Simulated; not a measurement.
# Ni3Hg: structure types compared, part 3 of 3

Aim: relax 2 candidate structures of Ni3Hg by the same steps and rank them by energy.

DFT PBE, scalar-relativistic, plane waves, PAW. The steps go on from the part before.

## Step 6: A loose first relaxation (candidate B)

The input, input.yaml:

```yaml
crystal:
  lattice:
    - [0.0, 3.0426551913, 3.0426551913]
    - [3.0426551913, 0.0, 3.0426551913]
    - [3.0426551913, 3.0426551913, 0.0]
  atoms:
    - { symbol: Ni, position: [0.5, 0.5, 0.5], spin: 0.6 }
    - { symbol: Ni, position: [0.25, 0.25, 0.25], spin: 0.34 }
    - { symbol: Ni, position: [0.75, 0.75, 0.75], spin: 0.34 }
    - { symbol: Hg, position: [0.0, 0.0, 0.0] }
basis:
  ecutwfc: 420
kpoints:
  mp_grid: { grid: [6, 6, 6] }
hamiltonian:
  xc: pbe
scf:
  occupations: { method: gaussian, width: 0.1 }
  lower_state_search: "off"
output:
  forces: true
  stress: true
  eigenvalues: true
  populations: true
magnetization:
  spin_polarized: true
relax:
  adjacent_minimum: "off"
  f_tol: 0.04
  max_steps: 70
  cell: { stress_tol: 0.4 }
```

Command:

```console
$ dft run input.yaml --threads 1 --pin off --max-ram 2560MiB --backend cpu --events-out ev --progress --plain --runs-dir out
```

Output:

```text
Warning: RAYON_NUM_THREADS=1 ignored (pool sized by the plan → 1); use --threads N
Engine: dft, aarch64-unknown-linux-gnu
Pseudopotentials: kind: paw
Pseudopotential: Ni, paw, valence charge 18, recommended cutoff 420 eV (normal), Ni.paw
Pseudopotential: Hg, paw, valence charge 20, recommended cutoff 420 eV (normal), Hg.paw
Functional definition: PBE
  parameter kappa = 0.804
  parameter beta = 0.06672455060314922
  exchange = pbe_x(kappa = kappa, mu = beta*pi^2/3)
  correlation = pbe_c(beta = beta)
Crystal: 4 atoms, lattice volume = 56.336 Å³
Basis set: ecut = 420 eV, 1067 PW (Γ), exchange–correlation on 60×60×60 points (8 copies of the dense FFT grid, shifted against one another)
Bands: 46, of which v1, the nominal top of the filled ones, is band 37 counted from 1 (36 counted from 0)
Symmetry: 48 space group operations
Space group: Fm-3m (ITA 225), of the structure as read, at distance tolerance 3.8e-5 Å
Magnetic group: BNS 225.116 (UNI 1618), of the structure as read, at distance tolerance 3.8e-5 Å
k-points: 16 of 216
Non-local potential: Ni, projectors of the file, l = 0: 3, l = 1: 2, l = 2: 3, l = 3: 1
Non-local potential: Hg, projectors of the file, l = 0: 3, l = 1: 2, l = 2: 2, l = 3: 1
PAW form: soft (Blöchl's): semilocal exchange-correlation on the pseudo side does not see the compensation charge
PAW one-centre angular grid: Ni, 590 points (default); XC on 64 Gauss nodes
PAW one-centre angular grid: Hg, 590 points (default); XC on 64 Gauss nodes
Initial density: superposition of atomic densities (chi_scale 0.1, normalization cell)
Starting moments: Σ|m| = 1.28 μB on 3 of 4 sites
Initial wavefunctions: pseudopotential atomic-orbital guess
Functional: x = pbe(κ = 0.804, μ = 0.2195149727645171), c = pbe(β = 0.06672455060314922)
SCF iter   1: F=—  HF=-31335.306072 eV  |F-HF|=—  |Δ(HF+E_count)|=         —  Δρ=1.38e-1 (↑9.00e-2 ↓1.38e-1)  dr2=2.71e1  dr2_m=3.96e-1  M=0.398 μB ∫|m|=0.485 μB  β_m=0.30  ethr=3.10e-3  ⟨swp⟩=5.1  Hψ=4576  notcnv=0  defer=18
preconditioner: auto → Kerker (q_TF=auto, 2.855 Å⁻¹)  [metal: Δε(μ)=0.022 eV  Ē_g=9.521 eV  σ=0.100 eV  W_gap=0.12  n_scr=14 (ndim 8)  ℏωp=32.1 eV  f_vac=0.000  D(μ)=4.42/eV (n_scr^D=58)]
spin=Collinear: Kerker preconditioning applied to the charge; magnetization (m = ρ↑ − ρ↓) channel mixes plain (no charge-response kernel on spin).
SCF iter   2: F=—  HF=-31332.551488 eV  |F-HF|=—  |Δ(HF+E_count)|=    2.75e0  Δρ=2.72e-2 (↑2.72e-2 ↓2.63e-2)  dr2=1.92e0  dr2_m=1.30e-2  M=0.810 μB ∫|m|=0.880 μB  β_m=0.30  ethr=3.10e-3  ⟨swp⟩=3.0  Hψ=3129  notcnv=0  defer=109
SCF iter   3: F=—  HF=-31332.033573 eV  |F-HF|=—  |Δ(HF+E_count)|=   5.18e-1  Δρ=2.52e-2 (↑1.61e-2 ↓2.52e-2)  dr2=1.75e0  dr2_m=2.60e-2  M=0.694 μB ∫|m|=0.774 μB  β_m=0.30  ethr=2.60e-3  ⟨swp⟩=2.6  Hψ=2372  notcnv=0  defer=98
SCF iter   4: F=—  HF=-31331.593334 eV  |F-HF|=—  |Δ(HF+E_count)|=   4.40e-1  Δρ=2.80e-2 (↑1.66e-2 ↓2.80e-2)  dr2=8.54e-1  dr2_m=2.12e-2  M=0.855 μB ∫|m|=0.938 μB  β_m=0.30  ethr=2.37e-3  ⟨swp⟩=2.4  Hψ=2205  notcnv=0  defer=98
SCF iter   5: F=—  HF=-31331.554194 eV  |F-HF|=—  |Δ(HF+E_count)|=   3.91e-2  Δρ=1.25e-2 (↑1.03e-2 ↓1.25e-2)  dr2=2.10e-1  dr2_m=3.42e-3  M=0.789 μB ∫|m|=0.899 μB  β_m=0.30  ethr=1.15e-3  ⟨swp⟩=2.0  Hψ=1894  notcnv=0  defer=98
SCF iter   6: F=—  HF=-31331.595544 eV  |F-HF|=—  |Δ(HF+E_count)|=   4.14e-2  Δρ=1.20e-2 (↑6.21e-3 ↓1.20e-2)  dr2=1.58e-1  dr2_m=9.03e-3  M=0.881 μB ∫|m|=0.991 μB  β_m=1.00  ethr=2.84e-4  ⟨swp⟩=2.2  Hψ=2198  notcnv=0  defer=98
SCF iter   7: F=—  HF=-31331.563493 eV  |F-HF|=—  |Δ(HF+E_count)|=   3.21e-2  Δρ=4.09e-3 (↑2.74e-3 ↓4.09e-3)  dr2=2.20e-2  dr2_m=3.63e-4  M=0.886 μB ∫|m|=1.017 μB  β_m=1.00  ethr=2.13e-4  ⟨swp⟩=1.7  Hψ=1777  notcnv=0  defer=98
SCF iter   8: F=—  HF=-31331.560534 eV  |F-HF|=—  |Δ(HF+E_count)|=   2.96e-3  Δρ=3.70e-3 (↑2.89e-3 ↓3.70e-3)  dr2=2.11e-2  dr2_m=1.16e-4  M=0.868 μB ∫|m|=1.008 μB  β_m=0.30  ethr=2.97e-5  ⟨swp⟩=2.0  Hψ=2057  notcnv=0  defer=98
Mixer restart at iter 8: flushing history
spin-set hold released at iteration 8 (site moments contracting): the magnetisation degrees of freedom join the quasi-Newton model from the next iteration; the mixer history was flushed
SCF iter   9: F=—  HF=-31331.561947 eV  |F-HF|=—  |Δ(HF+E_count)|=   1.41e-3  Δρ=1.99e-3 (↑1.88e-3 ↓1.99e-3)  dr2=7.10e-3  dr2_m=3.78e-4  M=0.892 μB ∫|m|=1.032 μB  β_m=0.45  ethr=2.85e-5  ⟨swp⟩=1.0  Hψ=1728  notcnv=0  defer=98
SCF iter  10: F=—  HF=-31331.564701 eV  |F-HF|=—  |Δ(HF+E_count)|=   2.75e-3  Δρ=5.87e-3 (↑4.21e-3 ↓5.87e-3)  dr2=4.79e-2  dr2_m=5.57e-4  M=0.887 μB ∫|m|=1.035 μB  β_m=0.17  ethr=9.60e-6  ⟨swp⟩=2.0  Hψ=2007  notcnv=0  defer=98  recentre
SCF iter  11: F=—  HF=-31331.562756 eV  |F-HF|=—  |Δ(HF+E_count)|=   1.94e-3  Δρ=2.32e-3 (↑2.32e-3 ↓2.07e-3)  dr2=6.59e-3  dr2_m=8.27e-4  M=0.908 μB ∫|m|=1.051 μB  β_m=0.14  ethr=9.60e-6  ⟨swp⟩=2.0  Hψ=1755  notcnv=0  defer=98
SCF iter  12: F=—  HF=-31331.563042 eV  |F-HF|=—  |Δ(HF+E_count)|=   2.86e-4  Δρ=1.78e-3 (↑1.65e-3 ↓1.78e-3)  dr2=3.43e-4  dr2_m=1.46e-3  M=0.932 μB ∫|m|=1.079 μB  β_m=0.20  ethr=8.90e-6  ⟨swp⟩=1.0  Hψ=1373  notcnv=0  defer=98
SCF iter  13: F=—  HF=-31331.563495 eV  |F-HF|=—  |Δ(HF+E_count)|=   4.53e-4  Δρ=1.71e-3 (↑1.36e-3 ↓1.71e-3)  dr2=1.96e-4  dr2_m=1.19e-3  M=0.973 μB ∫|m|=1.126 μB  β_m=0.17  ethr=4.64e-7  ⟨swp⟩=2.0  Hψ=2127  notcnv=0  defer=98
SCF iter  14: F=—  HF=-31331.563788 eV  |F-HF|=—  |Δ(HF+E_count)|=   2.94e-4  Δρ=1.13e-3 (↑1.12e-3 ↓1.13e-3)  dr2=1.69e-4  dr2_m=5.91e-4  M=1.005 μB ∫|m|=1.163 μB  β_m=0.81  ethr=2.65e-7  ⟨swp⟩=2.1  Hψ=2469  notcnv=0  defer=98
SCF iter  15: F=—  HF=-31331.564147 eV  |F-HF|=—  |Δ(HF+E_count)|=   3.59e-4  Δρ=6.79e-4 (↑6.79e-4 ↓5.73e-4)  dr2=1.47e-4  dr2_m=1.67e-4  M=1.055 μB ∫|m|=1.223 μB  β_m=0.91  ethr=2.29e-7  ⟨swp⟩=2.1  Hψ=2453  notcnv=0  defer=98
SCF iter  16: F=—  HF=-31331.564242 eV  |F-HF|=—  |Δ(HF+E_count)|=   9.52e-5  Δρ=3.17e-4 (↑3.17e-4 ↓2.47e-4)  dr2=2.64e-5  dr2_m=3.17e-5  M=1.080 μB ∫|m|=1.254 μB  β_m=0.95  ethr=1.99e-7  ⟨swp⟩=2.3  Hψ=2053  notcnv=0  defer=98
SCF iter  17: F=—  HF=-31331.564250 eV  |F-HF|=—  |Δ(HF+E_count)|=   8.12e-6  Δρ=5.11e-4 (↑1.37e-4 ↓5.11e-4)  dr2=1.56e-4  dr2_m=2.72e-5  M=1.072 μB ∫|m|=1.245 μB  β_m=0.95  ethr=3.56e-8  ⟨swp⟩=2.1  Hψ=2182  notcnv=0  defer=98
SCF iter  18: F=—  HF=-31331.564253 eV  |F-HF|=—  |Δ(HF+E_count)|=   2.70e-6  Δρ=1.99e-4 (↑1.07e-4 ↓1.99e-4)  dr2=4.01e-5  dr2_m=2.60e-6  M=1.083 μB ∫|m|=1.259 μB  β_m=0.91  ethr=3.56e-8  ⟨swp⟩=2.2  Hψ=1982  notcnv=0  defer=98
SCF iter  19: F=—  HF=-31331.564251 eV  |F-HF|=—  |Δ(HF+E_count)|=   1.62e-6  Δρ=9.79e-5 (↑5.46e-5 ↓9.79e-5)  dr2=1.05e-5  dr2_m=2.98e-7  M=1.083 μB ∫|m|=1.259 μB  β_m=0.74  ethr=3.56e-8  ⟨swp⟩=1.8  Hψ=1471  notcnv=0  defer=98
SCF iter  20: F=—  HF=-31331.564251 eV  |F-HF|=—  |Δ(HF+E_count)|=   3.44e-7  Δρ=3.62e-5 (↑2.36e-5 ↓3.62e-5)  dr2=1.56e-6  dr2_m=3.20e-8  M=1.083 μB ∫|m|=1.258 μB  β_m=0.80  ethr=1.42e-8  ⟨swp⟩=1.0  Hψ=1373  notcnv=0  defer=98
iter 21 did not close the SCF: its close was put off for a magnetic moment that had not settled (scf_convergence_deferred on its scf_iter line)
SCF iter  21: F=-31331.564251 eV  HF=-31331.564251 eV  |F-HF|=6.09e-8  |Δ(HF+E_count)|=   8.75e-8  Δρ=8.79e-6 (↑6.09e-6 ↓8.79e-6)  dr2=6.73e-8  dr2_m=9.55e-9  M=1.083 μB ∫|m|=1.259 μB  β_m=0.90  ethr=1.35e-10  ⟨swp⟩=8.9  Hψ=6990  notcnv=0
SCF iter  22: F=—  HF=-31331.564251 eV  |F-HF|=—  |Δ(HF+E_count)|=   5.86e-9  Δρ=1.08e-5 (↑5.11e-6 ↓1.08e-5)  dr2=1.22e-7  dr2_m=4.74e-9  M=1.083 μB ∫|m|=1.258 μB  β_m=0.82  ethr=9.09e-11  ⟨swp⟩=2.0  Hψ=1683  notcnv=0
SCF iter  23: F=-31331.564251 eV  HF=-31331.564251 eV  |F-HF|=3.01e-8  |Δ(HF+E_count)|=   3.83e-9  Δρ=5.45e-6 (↑2.62e-6 ↓5.45e-6)  dr2=3.05e-8  dr2_m=1.19e-9  M=1.083 μB ∫|m|=1.258 μB  ethr=9.09e-11  ⟨swp⟩=2.0  Hψ=3458  notcnv=0
SCF 1 converged in 23 iterations: F = -31331.564251 eV  dr2 = 3.05e-8
relax step   1: F+E_penalty+E_count = -31331.56425086 eV  Δ(F+E_penalty+E_count) = +0.000e0 eV  max|allowed force component| = 3.180e-18 eV/Å  Δτ_max = 0.0000 Å  P = -7.724 GPa  Ω = 56.336 Å³  (23 SCF iters, dr2 threshold 1.00e-7 eV, accepted)
[... 23 lines left out ...]
relax step   2: F+E_penalty+E_count = -31331.64833230 eV  Δ(F+E_penalty+E_count) = -8.408e-2 eV  max|allowed force component| = 2.313e-17 eV/Å  Δτ_max = 0.0000 Å  P = -0.027 GPa  Ω = 53.101 Å³  energy of the carried Pulay correction = +1.172e-3 eV  (13 SCF iters, dr2 threshold 4.00e-7 eV, accepted)
[... 15 lines left out ...]
relax step   3: F+E_penalty+E_count = -31331.64682706 eV  Δ(F+E_penalty+E_count) = +1.505e-3 eV  max|allowed force component| = 3.007e-17 eV/Å  Δτ_max = 0.0000 Å  P = +0.008 GPa  Ω = 53.101 Å³  stress off target by 8.18e-3 GPa  SCF on the basis re-selected at this cell (its energy is not comparable with the rows above)  (10 SCF iters)
basis re-selected at this cell: Δ(F+E_penalty+E_count) = +1.505e-3 eV, ΔP = +0.035 GPa vs the last step (what re-selecting the basis moved, of the pressure what is left beyond the Pulay correction that the steps carried, after the strain that the cell walked since its last selection, with what the two solves' SCF thresholds leave and, on support functions, any second-order correction that the steps lacked; it is no measure of the basis error at this ecutwfc). This SCF's stress stands 8.18e-3 GPa from its target on what of the cell is left free (relax.cell.stress_tol is 4.00e-1 GPa) and its largest allowed force component is 3.01e-17 eV/Å (relax.f_tol is 4.00e-2 eV/Å): within both
SCF converged after 10 iterations
Magnetization: 0.8778 μB (37.4389 up, 36.5611 down)
Absolute magnetization: 1.0276 μB (∫|ρ↑−ρ↓|, with the PAW one-centre terms)
Spin contamination: 0.0158 ħ² per cell (⟨S²⟩ above its minimum at these occupations)
Per-site moments (μB) at R_I (Å): [(0.45517235972094805, 1.0657238865492928), (0.2414914200419618, 1.0657238865492928), (0.2414914200419621, 1.0657238865492924), (-0.0013457778642379191, 1.0657238865492924)]
Free energy (F): -31331.646827 eV
Harris-Foulkes:  -31331.646827 eV  (|F-HF|=2.34e-9)
Internal energy: -31331.614899 eV  (E = F + TS)
E sigma→0 (E₀):  -31331.630863 eV
Entropy (-TS):   -0.031928 eV (-7.982 meV/atom)
Fermi energy:    17.813860 eV
--- Per-component energies (eV) ---
  E_band       = -1175.368252
  E_kinetic    = 1453.256967
  E_local      = -12850.451638  (includes V_loc(G=0)·N_el)
  E_nonlocal   = 1994.187126
  E_hartree    = 5429.029010
  E_xc         = -473.634701
  E_vxc        = -588.883454  (∫ρ·V_xc dr)
  E_paw        = -14846.765043  (= ΣΔE_a)
  E_vpaw       = -2041.537325  (= ΣTr[D̂ρ^β])
  E_aug_tail   = 0.002347  (compensation charges beyond the density's cutoff)
  E_ewald      = -12037.238967
  E_smearing   = -0.031928  (= −TS)
  E_closure    = -0.000000  (closes the sum)
  Σ components = -31331.646827   (vs F -31331.646827, Δ=0.00e0)
--- Forces (eV/Å), atoms counted from 1 ---
  atom   1  Ni     0.00000000    -0.00000000    -0.00000000
  atom   2  Ni    -0.00000000     0.00000000     0.00000000
  atom   3  Ni    -0.00000000    -0.00000000    -0.00000000
  atom   4  Hg     0.00000000     0.00000000     0.00000000
  max |Σ_I F_I| component: 1.85e-17 eV/Å
--- Stress (GPa, compression-positive) ---
        0.008184       0.000000       0.000000
        0.000000       0.008184       0.000000
        0.000000       0.000000       0.008184
  P = ⅓ Tr σ = 0.0082 GPa (0.082 kbar)
--- Band table (eV; the first three rows and the last of 32) ---
  k-point 0 ↑: bands = ["-97.2910", "-85.0596", "-84.9422", "-84.9406", "-45.7326", "-45.7326", "-45.7326", "-45.4674", "-45.4674", "-45.4674", "-45.3609", "-45.3609", "-45.3609", "-45.3328", "-45.3328", "-45.3328", "8.3456", "10.2968", "10.2968", "10.2968", "10.4492", "10.4492", "15.2108", "15.2108", "15.2108", "15.8104", "15.8104", "15.8104", "15.8645", "15.8645", "17.2402", "17.2402", "17.3420", "17.3420", "17.4110", "17.4110", "17.4110", "23.6968", "24.3727", "24.3727", "24.3727", "24.7958", "25.2269", "25.2269", "25.2269", "25.5512"]
[... 3 lines left out ...]
--- Relaxed structure (2 steps of the walk, 2 accepted, 1 SCFs on fresh bases) ---
  F+E_penalty+E_count = -31331.64682706 eV   max|allowed force component| = 3.007e-17 eV/Å   (the final SCF, on the basis selected at the relaxed cell)
  cell:  # Å, volume = 53.1007 Å³
    - [8.916901057567284e-34, 2.983253201362659, 2.983253201362659]
    - [2.983253201362659, -2.547686016447795e-34, 2.983253201362659]
    - [2.983253201362659, 2.983253201362659, 2.802454618092575e-34]
  atoms:
    - { symbol: Ni, position: [0.5, 0.5, 0.5] }
    - { symbol: Ni, position: [0.25, 0.25, 0.25] }
    - { symbol: Ni, position: [0.7500000000000001, 0.7500000000000001, 0.7500000000000001] }
    - { symbol: Hg, position: [1.661563925637088e-34, -1.8198081090310965e-34, -1.1868313754550628e-34] }
--- Löwdin populations: 4 sites ---
  site symbol       q [e]    m [muB]
     0     Ni     17.8714     0.4589
     1     Ni     17.9171     0.2359
     2     Ni     17.9171     0.2359
     3     Hg     19.1773    -0.0002
  spilling = 0.015096 (of n_electrons = 74.000000)
```

Run time: 21 s. Hardware: 1 thread of Arm Neoverse V2, shared host; peak memory 0.37 GiB.

Relaxation path:

```csv
step,energy from step 1 (eV/cell),largest force component (eV/Å),pressure (GPa),volume (Å³)
1,0.0000,0.0000,-7.72,56.34
2,-0.0841,0.0000,-0.03,53.10
3,-0.0826,0.0000,0.01,53.10
```

Step 1 is the start. Step 3 repeats the geometry before it on a plane-wave basis chosen anew for that cell, so its energy need not be comparable with the rows above.

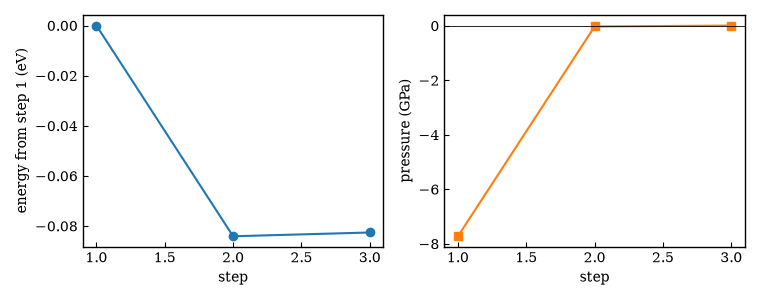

Energy and pressure along the relaxation.

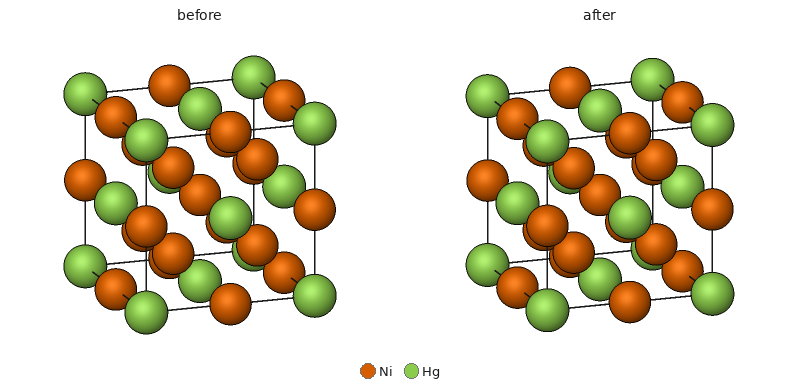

Before and after, at one scale.

Lengths and angles in the start's conventional setting:

|  | before | after | change |
| --- | --- | --- | --- |
| a (Å) | 6.085 | 5.967 | -2.0 % |
| b (Å) | 6.085 | 5.967 | -2.0 % |
| c (Å) | 6.085 | 5.967 | -2.0 % |
| volume (Å³/atom) | 14.08 | 13.28 | -5.7 % |
| shortest distance (Å) | 2.635 | 2.584 | -2.0 % |
| space group (0.01 Å) | Fm-3m | Fm-3m | same |

Forces and stress were held to the start's 48 operations: a distortion of lower symmetry was not tested.

By site:

| atom | moment in the atom's sphere (μB) | Löwdin electrons |
| --- | --- | --- |
| Ni1 | 0.46 | 17.87 |
| Ni2 | 0.24 | 17.92 |
| Ni3 | 0.24 | 17.92 |
| Hg4 | 0.00 | 19.18 |

The Löwdin counts miss 1.12 of the 74 electrons, which the atomic orbitals do not span, so they are no charges.

## Step 7: Relaxing cell and atoms (candidate B)

The input, input.yaml:

```yaml
crystal:
  lattice:
    - [0.0, 2.9832532014, 2.9832532014]
    - [2.9832532014, 0.0, 2.9832532014]
    - [2.9832532014, 2.9832532014, 0.0]
  atoms:
    - { symbol: Ni, position: [0.5, 0.5, 0.5], spin: 0.35 }
    - { symbol: Ni, position: [0.25, 0.25, 0.25], spin: 0.35 }
    - { symbol: Ni, position: [0.75, 0.75, 0.75], spin: 0.35 }
    - { symbol: Hg, position: [0.0, 0.0, 0.0] }
basis:
  ecutwfc: 420
kpoints:
  mp_grid: { grid: [14, 14, 14] }
hamiltonian:
  xc: pbe
scf:
  occupations: { method: gaussian, width: 0.1 }
output:
  forces: true
  stress: true
  eigenvalues: true
  populations: true
magnetization:
  spin_polarized: true
relax:
  adjacent_minimum: "off"
  f_tol: 0.01
  max_steps: 80
  cell: { stress_tol: 0.05 }
```

Command:

```console
$ dft run input.yaml --threads 1 --pin off --max-ram 2560MiB --backend cpu --events-out ev --progress --plain --runs-dir out
```

Output (excerpt; [...] marks lines left out):

```text
Warning: RAYON_NUM_THREADS=1 ignored (pool sized by the plan → 1); use --threads N
[...]
Pseudopotentials: kind: paw
Pseudopotential: Ni, paw, valence charge 18, recommended cutoff 420 eV (normal), Ni.paw
Pseudopotential: Hg, paw, valence charge 20, recommended cutoff 420 eV (normal), Hg.paw
Functional definition: PBE
[...]
Crystal: 4 atoms, lattice volume = 53.101 Å³
[...]
  atoms:
    - { symbol: Ni, position: [0.5, 0.5, 0.5] }
    - { symbol: Ni, position: [0.25, 0.25, 0.25] }
    - { symbol: Ni, position: [0.7500000000000001, 0.7500000000000001, 0.7500000000000001] }
    - { symbol: Hg, position: [-7.040021183865822e-37, 6.199421639523635e-37, 1.670691594380098e-36] }
--- Löwdin populations: 4 sites ---
  site symbol       q [e]    m [muB]
     0     Ni     17.8759     0.4114
     1     Ni     17.9217     0.1866
     2     Ni     17.9217     0.1866
     3     Hg     19.1757     0.0005
  spilling = 0.014931 (of n_electrons = 74.000000)
```

Run time: 1.8 min. Hardware: 1 thread of Arm Neoverse V2, shared host; peak memory 0.61 GiB.

The steps of the relaxation:

| step | energy from step 1 (eV/cell) | largest force component (eV/Å) | pressure (GPa) | volume (Å³) |
| --- | --- | --- | --- | --- |
| 1 | 0.0000 | 0.0000 | -0.10 | 53.10 |
| 2 | 0.0000 | 0.0000 | -0.01 | 53.07 |
| 3 | 0.0000 | 0.0000 | -0.01 | 53.07 |

Step 1 is the start. Step 3 repeats the geometry before it on a plane-wave basis chosen anew for that cell, so its energy need not be comparable with the rows above.

Lengths and angles in the start's conventional setting:

|  | before | after | change |
| --- | --- | --- | --- |
| a (Å) | 5.967 | 5.965 | 0.0 % |
| b (Å) | 5.967 | 5.965 | 0.0 % |
| c (Å) | 5.967 | 5.965 | 0.0 % |
| volume (Å³/atom) | 13.28 | 13.27 | -0.1 % |
| shortest distance (Å) | 2.584 | 2.583 | 0.0 % |
| space group (0.01 Å) | Fm-3m | Fm-3m | same |

Forces and stress were held to the start's 48 operations: a distortion of lower symmetry was not tested.

Per atom:

| atom | moment in the atom's sphere (μB) | Löwdin electrons |
| --- | --- | --- |
| Ni1 | 0.41 | 17.88 |
| Ni2 | 0.19 | 17.92 |
| Ni3 | 0.19 | 17.92 |
| Hg4 | 0.00 | 19.18 |

The Löwdin counts miss 1.11 of the 74 electrons, which the atomic orbitals do not span, so they are no charges.

## Step 8: A further run, with the input changed

The input, input.yaml:

```yaml
crystal:
  lattice:
    - [0.0, 2.9826958589, 2.9826958589]
    - [2.9826958589, 0.0, 2.9826958589]
    - [2.9826958589, 2.9826958589, 0.0]
  atoms:
    - { symbol: Ni, position: [0.5, 0.5, 0.5], spin: 0.35 }
    - { symbol: Ni, position: [0.25, 0.25, 0.25], spin: 0.35 }
    - { symbol: Ni, position: [0.75, 0.75, 0.75], spin: 0.35 }
    - { symbol: Hg, position: [0.0, 0.0, 0.0] }
basis:
  ecutwfc: "40 Ry/bohr"
kpoints:
  mp_grid: { grid: [14, 14, 14] }
hamiltonian:
  xc: pbe
scf:
  occupations: { method: gaussian, width: 0.1 }
  max_iter: 75
output:
  forces: true
  eigenvalues: true
  stress: true
magnetization:
  spin_polarized: true
```

Command:

```console
$ dft run input.yaml --threads 1 --pin off --max-ram 2560MiB --backend cpu --events-out ev --progress --plain --runs-dir out
```

Output:

```text
Error: YAML parse error: error: line 12 column 12: unknown unit factor `Ry/bohr`
  --> <input>:12:12
   |
10 |     - { symbol: Hg, position: [0.0, 0.0, 0.0] }
11 | basis:
12 |   ecutwfc: "40 Ry/bohr"
   |            ^ unknown unit factor `Ry/bohr`
13 | kpoints:
14 |   mp_grid: { grid: [14, 14, 14] }
   |
```

It took 0.03 s on 1 thread of Arm Neoverse V2, shared host; peak memory 0.019 GiB.

## Step 9: What went wrong

The run ended at the input check. It says: «line 12 column 12: unknown unit factor `Ry/bohr`»

In the input, basis.ecutwfc is 40 Ry/bohr. A slip in the unit of the value.

Remedy: set basis.ecutwfc to 420.

## Step 10: Ranking

The summary covers parts 1 to 3.

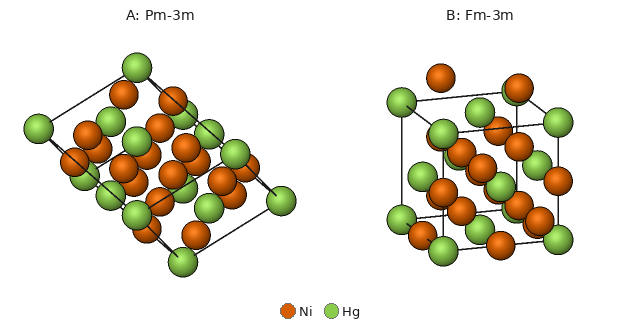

The relaxed structures, one cell each, at one scale.

Formation energies count from the elements, computed with the same settings in runs not shown here.

```
candidate                                                             start  space group at the end  atoms  volume (Å³/atom)  energy above the lowest (meV/atom)  gap on the mesh (eV)  formation energy (eV/atom)  largest moment (μB)
        A  structure listed in a database for this formula (Pm-3m, No. 221)                   Pm-3m      4             13.20                                 0.0                  0.00                      +0.203                 0.39
        B                                 BiF3 (D0_3) type (Fm-3m, No. 225)                   Fm-3m      4             13.27                                36.5                  0.00                      +0.240                 0.41
```

**Reading.** A (Pm-3m) is lowest, 37 meV/atom under B. The ranking holds among these candidates alone. The lowest formation energy here, +0.20 eV/atom, is positive, so the elements lie lower than the structures tried; another structure of the compound can lie lower. The runs treat Hg without spin-orbit coupling.
